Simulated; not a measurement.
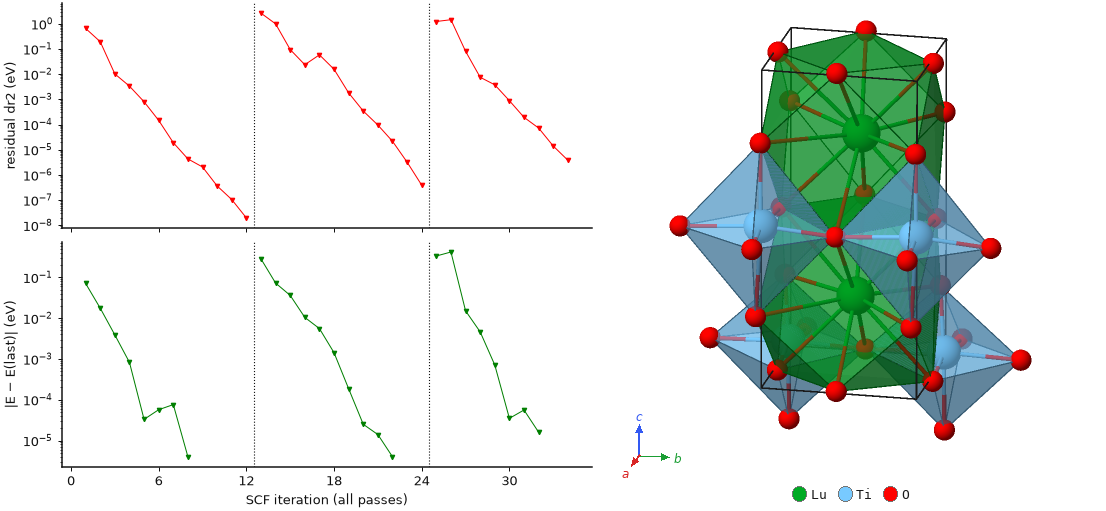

Beside the plot: the structure.

The plot shows the SCF iterations of a calculation: density residual dr2, distance of the Harris–Foulkes energy from its last value in each pass. Each stretch between dotted lines is the SCF of one geometry step of a relaxation. Energy differences below 3 × 10⁻⁶ eV aren't drawn. The starting density is a sum of atomic densities corrected by a trained network.

Program: an electronic-structure code.

```
crystal:
  lattice:
    - [-3.7857525003, 0.0192108798, -0.0599947654]
    - [-0.0599947654, 0.0245117255, -3.7899049271]
    - [0.0384217596, -7.8481050142, 0.0490234509]
  atoms:
    - { symbol: Lu, position: [0.4198982498, 0.5315459721, 0.742249223] }
    - { symbol: Lu, position: [0.4712861226, 0.5066504091, 0.2372992231] }
    - { symbol: Ti, position: [0.9890599956, 0.9941724787, 0.5076960298] }
    - { symbol: Ti, position: [0.0273465774, 0.9924306984, 1.0173878179] }
    - { symbol: O, position: [0.5418261202, 1.0180514505, 0.9957196095] }
    - { symbol: O, position: [0.4851853364, 1.0298599003, 0.5009503931] }
    - { symbol: O, position: [1.0185533314, 0.9949884041, 0.7718894328] }
    - { symbol: O, position: [1.0206035081, -0.0322198994, 0.2258051921] }
    - { symbol: O, position: [1.003083442, 0.4768692332, 0.4915798489] }
    - { symbol: O, position: [1.0231573165, 0.4876513531, 1.0094232299] }
basis:
  ecutwfc: 420
kpoints:
  mp_grid: { grid: [6, 6, 4] }
hamiltonian:
  xc: pbe
scf:
  occupations: { method: gaussian, width: 0.2 }
  lower_state_search: "off"
output:
  forces: true
  stress: true
  eigenvalues: true
relax:
  adjacent_minimum: "off"
  f_tol: 0.025
  max_steps: 60
  cell: { stress_tol: 0.25 }
```

Launched with:
```bash
dft run input.yaml --threads 1 --pin off --max-ram 2560MiB --backend cpu --events-out ev --progress --plain --runs-dir out
```

### How did this run end?

It was still iterating, at step 34, when the time limit ended it. There are 3 passes, of 12, 12 and 10 iterations. In pass 3, the residual is still falling at the last step (down to 4 × 10⁻⁶).

Timing: the PBE cell relaxation behind this (10 atoms in its input) was stopped at its time limit after 8.7 min of wall time on one thread of Intel Xeon at 2.5 GHz (Skylake/Cascade Lake), with a peak memory of 0.69 GiB. The host was shared, and the program was a development build.
